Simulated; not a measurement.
# Mg: a listed cell, distorted in several ways

A set of self-consistent runs on Mg under further strains and shifts, swapped elements, other functionals, to map its energy surface near the listed cell.

Method: DFT PBEsol, scalar-relativistic, plane waves, PAW.

1 further run of the same task is left out (it didn't finish).

## (1) The structure to begin with

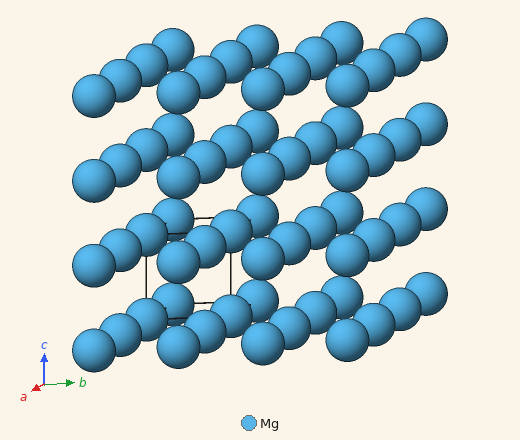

Start, viewed slightly off an axis; magnesium blue. 3×3×3 cells are drawn. Atoms on the faces are drawn again on the opposite ones.

Coordinates:

```cif
data_structure
_symmetry_space_group_name_H-M 'P 1'
_symmetry_Int_Tables_number 1
_cell_length_a 3.0503
_cell_length_b 3.0503
_cell_length_c 3.0448
_cell_angle_alpha 90.000
_cell_angle_beta 90.000
_cell_angle_gamma 120.000
_cell_volume 24.53
loop_
_atom_site_label
_atom_site_type_symbol
_atom_site_fract_x
_atom_site_fract_y
_atom_site_fract_z
_atom_site_occupancy
Mg1 Mg 0.00000 0.00000 0.00000 1
```

The structure comes from the Materials Project (structure only).

## (2) One element swapped, cell strained: Mg → Be, first probe

What differs from the listed cell: Be takes all sites of Mg, and lengths are scaled by 0.809 as a first guess of the size; strain xx, yy, zz, yz, xz, xy = -0.6, -0.6, -9.6, +0.0, +0.0, +0.0 %.

input.yaml reads:

```yaml
crystal:
  lattice:
    - [2.4512300057, 0.0, 0.0]
    - [-1.2256150029, 2.1228274554, 0.0]
    - [0.0, 0.0, 2.2252800199]
  atoms:
    - { symbol: Be, position: [0.0, 0.0, 0.0] }
basis:
  ecutwfc: 420
kpoints:
  mp_grid: { grid: [9, 9, 8] }
hamiltonian:
  xc: pbesol
scf:
  occupations: { method: gaussian, width: 0.1 }
output:
  forces: true
  stress: true
  eigenvalues: true
```

The run is started by

```
$ dft run input.yaml --threads 1 --pin off --max-ram 1331MiB --backend cpu --events-out ev --progress --plain --runs-dir out
```

The log of the run:

```text
[... 29 lines left out ...]
SCF 1 converged in 6 iterations: F = -89.468253 eV  dr2 = 2.05e-14
SCF converged after 6 iterations
Free energy (F): -89.468253 eV
Harris-Foulkes:  -89.468253 eV  (|F-HF|=4.26e-14)
Internal energy: -89.463715 eV  (E = F + TS)
E sigma→0 (E₀):  -89.465984 eV
Entropy (-TS):   -0.004538 eV (-4.538 meV/atom)
Fermi energy:    5.091223 eV
--- Per-component energies (eV) ---
  E_band       = 2.127562
  E_kinetic    = 16.678396
  E_local      = 0.716947  (includes V_loc(G=0)·N_el)
  E_nonlocal   = 4.566058
  E_hartree    = 0.045010
  E_xc         = -17.965506
  E_vxc        = -18.680425  (∫ρ·V_xc dr)
  E_paw        = -57.103960  (= ΣΔE_a)
  E_vpaw       = -1.243432  (= ΣTr[D̂ρ^β])
  E_aug_tail   = -0.000000  (compensation charges beyond the density's cutoff)
  E_ewald      = -36.410190
  E_core_change = 0.009531  (= ΣΔE_core)
  E_smearing   = -0.004538  (= −TS)
  E_closure    = 0.000000  (closes the sum)
  Σ components = -89.468253   (vs F -89.468253, Δ=0.00e0)
--- Forces (eV/Å), atoms counted from 1 ---
  atom   1  Be    -0.00000000    -0.00000000     0.00000000
  max |Σ_I F_I| component: 3.21e-35 eV/Å
--- Stress (GPa, compression-positive) ---
      -21.780571       0.000000      -0.000000
        0.000000     -21.780571      -0.000000
       -0.000000      -0.000000       2.701064
  P = ⅓ Tr σ = -13.6200 GPa (-136.200 kbar)
--- Band table (eV; the first three rows and the last of 60) ---
  k-point 0: bands = ["-4.3335", "18.0034", "18.2639", "18.2639", "23.6884"]
  k-point 1: bands = ["-3.9556", "14.4005", "18.6043", "18.6043", "27.8951"]
  k-point 2: bands = ["-2.8307", "9.6639", "19.5456", "19.5456", "29.2472"]
  k-point 59: bands = ["7.5299", "8.9084", "8.9084", "14.7583", "14.7583"]
```

It took 0.96 s on 1 thread of an x86-64 CPU, shared host; peak memory 0.26 GiB.

## (3) One element swapped, cell strained: Mg → Be

input.yaml, as its differences from that of step 2:

```diff
@@ -10,3 +10,3 @@
 kpoints:
-  mp_grid: { grid: [9, 9, 8] }
+  mp_grid: { grid: [21, 21, 18] }
 hamiltonian:
```

The run is started by

```
$ dft run input.yaml --threads 1 --pin off --max-ram 1331MiB --backend cpu --events-out ev --progress --plain --runs-dir out
```

The log of the run (excerpt; [...] marks lines left out):

```text
Warning: RAYON_NUM_THREADS=1 ignored (pool sized by the plan → 1); use --threads N
[...]
Pseudopotentials: kind: paw
Pseudopotential: Be, paw, valence charge 2, recommended cutoff 420 eV (normal), Be.paw
Functional definition: PBEsol
[...]
Crystal: 1 atoms, lattice volume = 11.579 Å³
Basis set: ecut = 420 eV, 217 PW (Γ), exchange–correlation on 36×36×30 points (8 copies of the dense FFT grid, shifted against one another)
Bands: 5, of which v1, the nominal top of the filled ones, is band 1 counted from 1 (0 counted from 0)
Symmetry: 24 space group operations
Space group: P6/mmm (ITA 191), of the structure as read, at distance tolerance 2.3e-5 Å
k-points: 480 of 7938
[...]
SCF iter   1: F=—  HF=-89.471336 eV  |F-HF|=—  |Δ(HF+E_count)|=         —  Δρ=1.06e-3  dr2=1.03e-4  ethr=1.77e-3  ⟨swp⟩=5.1  Hψ=23178  notcnv=0
[...]
SCF iter   6: F=-89.471349 eV  HF=-89.471349 eV  |F-HF|=2.84e-14  |Δ(HF+E_count)|=  1.08e-12  Δρ=5.24e-9  dr2=2.25e-15  ethr=1.00e-12  ⟨swp⟩=1.0  Hψ=6192  notcnv=0
[...]
SCF converged after 6 iterations
Free energy (F): -89.471349 eV
[...]
E sigma→0 (E₀):  -89.470383 eV
Entropy (-TS):   -0.001930 eV (-1.930 meV/atom)
Fermi energy:    4.902180 eV
[...]
--- Forces (eV/Å), atoms counted from 1 ---
  atom   1  Be     0.00000000     0.00000000     0.00000000
[...]
--- Stress (GPa, compression-positive) ---
      -22.428991       0.000000      -0.000000
        0.000000     -22.428991      -0.000000
        0.000000      -0.000000       1.653668
  P = ⅓ Tr σ = -14.4014 GPa (-144.014 kbar)
--- Band table (eV; the first three rows and the last of 480) ---
  k-point 0: bands = ["-4.3341", "18.0009", "18.2605", "18.2605", "23.6887"]
[...]
```

It took 3.3 s on 1 thread of an x86-64 CPU, shared host; peak memory 0.32 GiB.

## (4) Another functional, on a distorted cell: r2SCAN

Against the listed cell: strain xx, yy, zz, yz, xz, xy = -2.4, -2.4, -2.4, +0.0, +0.0, +0.0 %.

input.yaml reads:

```yaml
crystal:
  lattice:
    - [2.9763300303, 0.0, 0.0]
    - [-1.4881650152, 2.5775774163, 0.0]
    - [0.0, 0.0, 2.9710002589]
  atoms:
    - { symbol: Mg, position: [0.0, 0.0, 0.0] }
basis:
  ecutwfc: 500
kpoints:
  mp_grid: { grid: [15, 15, 14] }
hamiltonian:
  xc: r2scan
scf:
  occupations: { method: gaussian, width: 0.1 }
output:
  forces: true
  stress: true
  eigenvalues: true
```

The run is started by

```
$ dft run input.yaml --threads 1 --pin off --max-ram 1331MiB --backend cpu --events-out ev --progress --plain --runs-dir out
```

The log of the run (excerpt; [...] marks lines left out):

```text
Warning: RAYON_NUM_THREADS=1 ignored (pool sized by the plan → 1); use --threads N
[...]
[... 1 set-up line as earlier in the session ...]
Pseudopotential: Mg, paw, valence charge 10, recommended cutoff 500 eV (meta_gga), Mg.paw
Functional definition: r2SCAN
[...]
Crystal: 1 atoms, lattice volume = 22.793 Å³
Basis set: ecut = 500 eV, 611 PW (Γ), exchange–correlation on 96×96×96 points (64 copies of the dense FFT grid, shifted against one another)
Bands: 9, of which v1, the nominal top of the filled ones, is band 5 counted from 1 (4 counted from 0)
[... 1 set-up line as earlier in the session ...]
Space group: P6/mmm (ITA 191), of the structure as read, at distance tolerance 2.8e-5 Å
k-points: 216 of 3150
[...]
SCF iter   1: F=—  HF=-1926.105435 eV  |F-HF|=—  |Δ(HF+E_count)|=         —  Δρ=7.33e-3  dr2=4.73e-3  dr2_τ=3.04e-4  ethr=1.77e-3  ⟨swp⟩=5.7  Hψ=14184  notcnv=0
[...]
SCF iter   6: F=-1926.108762 eV  HF=-1926.108762 eV  |F-HF|=2.05e-12  |Δ(HF+E_count)|=  6.55e-10  Δρ=2.33e-7  dr2=1.26e-11  dr2_τ=7.43e-13  ethr=5.72e-12  ⟨swp⟩=1.4  Hψ=6040  notcnv=0
[...]
SCF converged after 6 iterations
Free energy (F): -1926.108762 eV
[...]
E sigma→0 (E₀):  -1926.107819 eV
Entropy (-TS):   -0.001887 eV (-1.887 meV/atom)
Fermi energy:    5.709825 eV
[...]
--- Forces (eV/Å), atoms counted from 1 ---
  atom   1  Mg    -0.00000000     0.00000000     0.00000000
[...]
--- Stress (GPa, compression-positive) ---
        4.180737       0.000000       0.000000
       -0.000000       4.180737       0.000000
        0.000000       0.000000       1.809416
  P = ⅓ Tr σ = 3.3903 GPa (33.903 kbar)
--- Band table (eV; the first three rows and the last of 216) ---
  k-point 0: bands = ["-73.3345", "-38.4308", "-38.3973", "-38.3973", "-1.7395", "14.4724", "15.6784", "19.5584", "19.5584"]
[...]
```

Run time: 7.9 s. Hardware: 1 thread of an x86-64 CPU, shared host; peak memory 0.4 GiB.

## (5) Functional and cell changed: r2SCAN

Against the listed cell: strain xx, yy, zz, yz, xz, xy = +3.0, +3.0, -6.0, +0.0, +0.0, +0.0 %.

input.yaml, as its differences from that of step 4:

```diff
@@ -2,5 +2,5 @@
   lattice:
-    - [2.9763300303, 0.0, 0.0]
-    - [-1.4881650152, 2.5775774163, 0.0]
-    - [0.0, 0.0, 2.9710002589]
+    - [3.1421443275, 0.0, 0.0]
+    - [-1.5710721638, 2.72117681, 0.0]
+    - [0.0, 0.0, 2.8624822479]
   atoms:
@@ -19 +19,2 @@
   eigenvalues: true
+  populations: true
```

The run is started by

```
$ dft run input.yaml --threads 1 --pin off --max-ram 1331MiB --backend cpu --events-out ev --progress --plain --runs-dir out
```

The log of the run (excerpt; [...] marks lines left out):

```text
Warning: RAYON_NUM_THREADS=1 ignored (pool sized by the plan → 1); use --threads N
[...]
[... 3 set-up lines as earlier in the session ...]
[...]
Crystal: 1 atoms, lattice volume = 24.475 Å³
Basis set: ecut = 500 eV, 635 PW (Γ), exchange–correlation on 96×96×96 points (64 copies of the dense FFT grid, shifted against one another)
Bands: 9, of which v1, the nominal top of the filled ones, is band 5 counted from 1 (4 counted from 0)
[... 1 set-up line as earlier in the session ...]
Space group: P6/mmm (ITA 191), of the structure as read, at distance tolerance 2.9e-5 Å
k-points: 216 of 3150
[...]
SCF iter   1: F=—  HF=-1926.097280 eV  |F-HF|=—  |Δ(HF+E_count)|=         —  Δρ=7.09e-3  dr2=4.14e-3  dr2_τ=2.10e-4  ethr=1.77e-3  ⟨swp⟩=5.8  Hψ=14274  notcnv=0
[...]
SCF iter   6: F=-1926.100683 eV  HF=-1926.100683 eV  |F-HF|=2.50e-11  |Δ(HF+E_count)|=   8.33e-9  Δρ=2.09e-7  dr2=4.38e-12  dr2_τ=6.26e-13  ethr=3.67e-11  ⟨swp⟩=2.4  Hψ=6821  notcnv=0
[...]
SCF converged after 6 iterations
Free energy (F): -1926.100683 eV
[...]
E sigma→0 (E₀):  -1926.099353 eV
Entropy (-TS):   -0.002660 eV (-2.660 meV/atom)
Fermi energy:    5.164795 eV
[...]
--- Forces (eV/Å), atoms counted from 1 ---
  atom   1  Mg    -0.00000000    -0.00000000     0.00000000
[...]
--- Stress (GPa, compression-positive) ---
       -2.102953       0.000000       0.000000
       -0.000000      -2.102953       0.000000
        0.000000       0.000000       5.399337
  P = ⅓ Tr σ = 0.3978 GPa (3.978 kbar)
--- Band table (eV; the first three rows and the last of 216) ---
  k-point 0: bands = ["-74.0386", "-39.1260", "-39.1124", "-39.1124", "-1.9954", "14.6937", "16.8738", "17.5873", "17.5873"]
[...]
--- Löwdin populations: 1 site ---
  site symbol       q [e]
     0     Mg      9.4612
  spilling = 0.053883 (of n_electrons = 10.000000)
```

It took 12 s on 1 thread of an x86-64 CPU, shared host; peak memory 0.39 GiB.

Site by site:

| atom | Löwdin electrons |
| --- | --- |
| Mg1 | 9.46 |

The Löwdin counts miss 0.54 of the 10 electrons, which the atomic orbitals do not span, so they are no charges.

## (6) Variant: mp_grid.shift [0.5, 0.5, 0.5], n_extra_bands 4

input.yaml, as its differences from that of step 5:

```diff
@@ -10,3 +10,3 @@
 kpoints:
-  mp_grid: { grid: [15, 15, 14] }
+  mp_grid: { grid: [15, 15, 14], shift: [0.5, 0.5, 0.5] }
 hamiltonian:
@@ -15,6 +15,6 @@
   occupations: { method: gaussian, width: 0.1 }
+  n_extra_bands: 4
 output:
   forces: true
+  eigenvalues: true
   stress: true
-  eigenvalues: true
-  populations: true
```

The run is started by

```
$ dft run input.yaml --threads 1 --pin off --max-ram 1331MiB --backend cpu --events-out ev --progress --plain --runs-dir out
```

The log of the run (excerpt; [...] marks lines left out):

```text
Warning: crystal.symmetry: narrowed to the stabiliser of the k-point mesh — unitary ops 24 → 8; excluded 16 operations that carry a point of the 15×15×14 mesh (shift [0.5, 0.5, 0.5]) off the mesh (the run samples exactly the mesh kpoints.mp_grid names, as under crystal.symmetry.detect: [...]
Warning: RAYON_NUM_THREADS=1 ignored (pool sized by the plan → 1); use --threads N
scf.n_extra_bands = 4 over 5 filled bands (N_el = 10.0): the run solves 9 bands
[...]
[... 3 set-up lines as earlier in the session ...]
[...]
Crystal: 1 atoms, lattice volume = 24.475 Å³
Basis set: ecut = 500 eV, 635 PW (Γ), exchange–correlation on 96×96×96 points (64 copies of the dense FFT grid, shifted against one another)
Bands: 9, of which v1, the nominal top of the filled ones, is band 5 counted from 1 (4 counted from 0)
Symmetry: 8 space group operations
k-points: 448 of 3150
[...]
SCF iter   1: F=—  HF=-1926.097992 eV  |F-HF|=—  |Δ(HF+E_count)|=         —  Δρ=7.09e-3  dr2=4.17e-3  dr2_τ=2.10e-4  ethr=1.77e-3  ⟨swp⟩=5.8  Hψ=29566  notcnv=0
[...]
SCF iter   6: F=-1926.101442 eV  HF=-1926.101442 eV  |F-HF|=2.16e-11  |Δ(HF+E_count)|=   8.67e-9  Δρ=1.96e-7  dr2=4.72e-12  dr2_τ=1.60e-12  ethr=3.85e-11  ⟨swp⟩=2.3  Hψ=14067  notcnv=0
the search or the solves at the SCF's close seem to have found levels that the self-consistency loop had missed (the run counts 1). By its estimate they hold under 1e-12 electrons; where the run keeps them, the occupations were computed again with them
[...]
SCF converged after 6 iterations
Free energy (F): -1926.101442 eV
[...]
E sigma→0 (E₀):  -1926.100204 eV
Entropy (-TS):   -0.002475 eV (-2.475 meV/atom)
Fermi energy:    5.155315 eV
[...]
--- Forces (eV/Å), atoms counted from 1 ---
  atom   1  Mg     0.00000000    -0.00000000     0.00000000
[...]
--- Stress (GPa, compression-positive) ---
       -1.670140      -0.212763       0.000000
       -0.212763      -1.915817       0.000000
        0.000000       0.000000       4.725924
  P = ⅓ Tr σ = 0.3800 GPa (3.800 kbar)
--- Band table (eV; the first three rows and the last of 448) ---
  k-point 0: bands = ["-74.0396", "-39.1280", "-39.1143", "-39.1136", "-1.8970", "14.1935", "16.3287", "16.7998", "17.3923"]
[...]
```

Run time: 24 s. Hardware: 1 thread of an x86-64 CPU, shared host; peak memory 0.48 GiB.

| run | ending | energy change | pressure (GPa) | gap (eV) | force (eV/Å) | cycles | time |
| --- | --- | --- | --- | --- | --- | --- | --- |
| step 5 | converged | 0 | 0.4 | 0.00 | 0.00 | 6 | 12 s |
| variant | converged | -0.8 meV/atom | 0.4 | 0.00 | 0.00 | 6 | 24 s |

Changing the k-point mesh moves the energy by -0.8 meV/atom. Sampling errors of the energy have no fixed sign. Cost: 24 s against 12 s.

## (7) A change within a subgroup

What differs from the listed cell: strain xx, yy, zz, yz, xz, xy = -0.7, -1.7, -4.2, -0.3, -0.6, +0.8 %.

input.yaml reads:

```yaml
crystal:
  lattice:
    - [3.0294967559, 0.0255920153, -0.0179662658]
    - [-1.4925850426, 2.5852276799, 1.5667e-06]
    - [-0.0179340933, -0.0103524477, 2.9179591885]
  atoms:
    - { symbol: Mg, position: [0.0, 0.0, 0.0] }
basis:
  ecutwfc: 420
kpoints:
  mp_grid: { grid: [14, 14, 12] }
hamiltonian:
  xc: pbesol
scf:
  occupations: { method: gaussian, width: 0.1 }
output:
  forces: true
  stress: true
  eigenvalues: true
```

The run is started by

```
$ dft run input.yaml --threads 1 --pin off --max-ram 1331MiB --backend cpu --events-out ev --progress --plain --runs-dir out
```

The log of the run (excerpt; [...] marks lines left out):

```text
Warning: crystal.lattice misses the space group found at crystal.symmetry.tolerance 1.0e-5 in a digit that the deck types, which is why this is a warning: making the lattice exact moves one of its numbers by a whole unit of that number's last typed decimal, or more. The operation that it [...]
Warning: RAYON_NUM_THREADS=1 ignored (pool sized by the plan → 1); use --threads N
[...]
[... 1 set-up line as earlier in the session ...]
Pseudopotential: Mg, paw, valence charge 10, recommended cutoff 420 eV (normal), Mg.paw
[... 1 set-up line as earlier in the session ...]
[...]
Crystal: 1 atoms, lattice volume = 22.964 Å³
Basis set: ecut = 420 eV, 419 PW (Γ), exchange–correlation on 48×40×40 points (8 copies of the dense FFT grid, shifted against one another)
Bands: 9, of which v1, the nominal top of the filled ones, is band 5 counted from 1 (4 counted from 0)
Symmetry: 4 space group operations
Space group: C2/m (ITA 12), of the structure as read, at distance tolerance 2.8e-5 Å
k-points: 639 of 2352
[...]
SCF iter   1: F=—  HF=-1911.797565 eV  |F-HF|=—  |Δ(HF+E_count)|=         —  Δρ=2.43e-3  dr2=9.14e-4  ethr=1.77e-3  ⟨swp⟩=5.5  Hψ=40574  notcnv=0
[...]
SCF iter   6: F=-1911.796991 eV  HF=-1911.796991 eV  |F-HF|=9.09e-13  |Δ(HF+E_count)|=  1.58e-10  Δρ=3.57e-7  dr2=2.29e-11  ethr=2.15e-11  ⟨swp⟩=2.1  Hψ=17874  notcnv=0
[...]
SCF converged after 6 iterations
Free energy (F): -1911.796991 eV
[...]
E sigma→0 (E₀):  -1911.795896 eV
Entropy (-TS):   -0.002191 eV (-2.191 meV/atom)
Fermi energy:    5.621621 eV
[...]
--- Forces (eV/Å), atoms counted from 1 ---
  atom   1  Mg     0.00000000     0.00000000     0.00000000
[...]
--- Stress (GPa, compression-positive) ---
        2.154594      -0.248511      -0.247202
       -0.248511       2.441550      -0.142722
       -0.247202      -0.142722       3.526787
  P = ⅓ Tr σ = 2.7076 GPa (27.076 kbar)
--- Band table (eV; the first three rows and the last of 639) ---
  k-point 0: bands = ["-70.1131", "-37.0493", "-37.0255", "-37.0234", "-1.3438", "14.1844", "15.4467", "17.9921", "18.5013"]
[...]
```

Wall time 11 s (1 thread of an x86-64 CPU, shared host); peak memory 0.42 GiB.

## (8) All points side by side

| step | case | energy (meV/atom) | pressure (GPa) | largest force (eV/Å) | gap on the mesh (eV) |
| --- | --- | --- | --- | --- | --- |
| 3 | one element swapped, cell strained: Mg → Be | n/a | -14.4 | 0.00 | 0.00 |
| 4 | another functional, on a distorted cell: r2SCAN | n/a | 3.4 | 0.00 | 0.00 |
| 5 | functional and cell changed: r2SCAN | n/a | 0.4 | 0.00 | 0.00 |
| 7 | a change within a subgroup | +0.0 | 2.7 | 0.00 | 0.00 |

Energies are counted from step 7, with the smearing taken to zero. Other atoms or functionals have another zero of energy (n/a). A gap of 0.00 means none on the mesh at this level.
